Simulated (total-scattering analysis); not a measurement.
# Simulated diffraction from liquid Co₈Ni₅₂Cr₄₁

The sample is liquid Co₈Ni₅₂Cr₄₁ at 2030 K, 2400 atoms in a periodic box. The method: classical molecular dynamics, 2NN MEAM potential (Wang, Kwon, Kim and Lee, npj Comput. Mater. 9, 60 (2023)). The density is 7.10 g/cm³. All curves are averages over 8.0 ps. How it was made: 2400 atoms placed at random at 7.18 g/cm³, melted at 2940 K for 8 ps, cooled at 200 K/ps. Whether it lies above its melting point isn't tested.

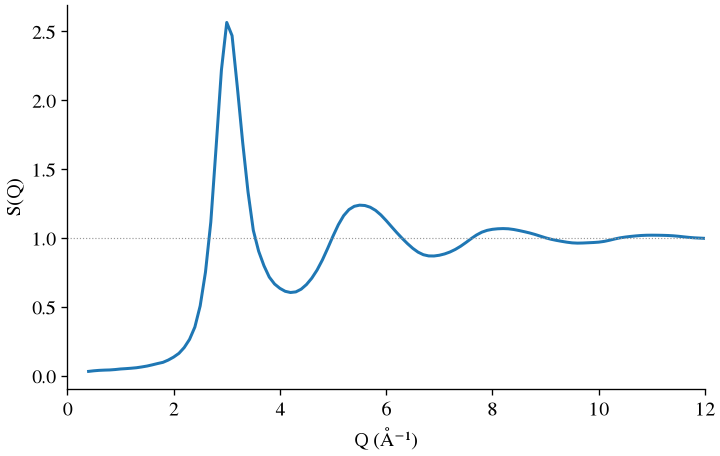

S(Q) has its highest peak at Q = 3.02 Å⁻¹, where it reaches about 2.6. The neutron curve nearly falls on the X-ray one that is drawn, although some pairs have other weights for each. The nearest neighbours lie 2.48 Å apart, so the product of peak position and distance is 7.5. For close-packed liquid metals it lies between 7.3 and 7.8. Another peak follows at 5.5 Å⁻¹.

The run (LAMMPS, dynamics of 13878 steps in all, Cr487Co93Ni620, 2400 atoms) took 6.1 min on 1 thread of Arm Neoverse V2, shared host.
